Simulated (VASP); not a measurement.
# Bands of HfSi along high-symmetry lines, by element

HfSi (space group Pnma, No. 62), with a = 6.889 Å, b = 3.772 Å and c = 5.223 Å. Computed with PBEsol in VASP (5 × 8 × 6 k-points). The size of the dots shows how much of each state lies on each element, as shares of the weight projected on atoms.

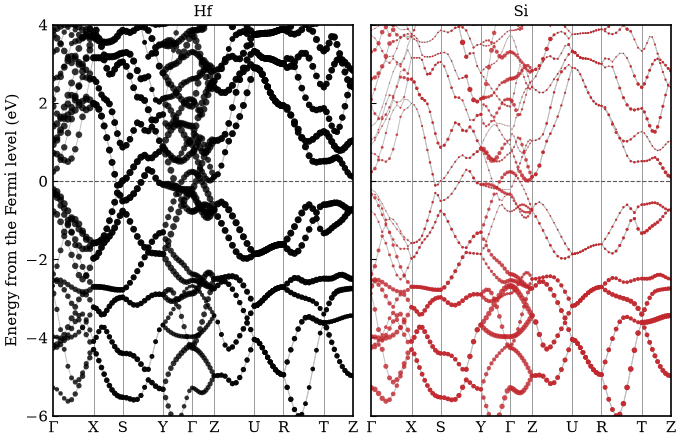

Within 0.3 eV of the Fermi level the states on these lines have 84 % of their weight on Hf and 16 % on Si. Spin–orbit coupling is left out; with Hf in the crystal it would split and shift some of these bands, gaps included.

Measured cost: 55 s on 8 MPI ranks of Intel Xeon Platinum 8488C (Sapphire Rapids), shared host (VASP, SCF and bands, PBEsol, HfSi, 8 atoms, k-mesh 5×8×6, cutoff 400 eV).
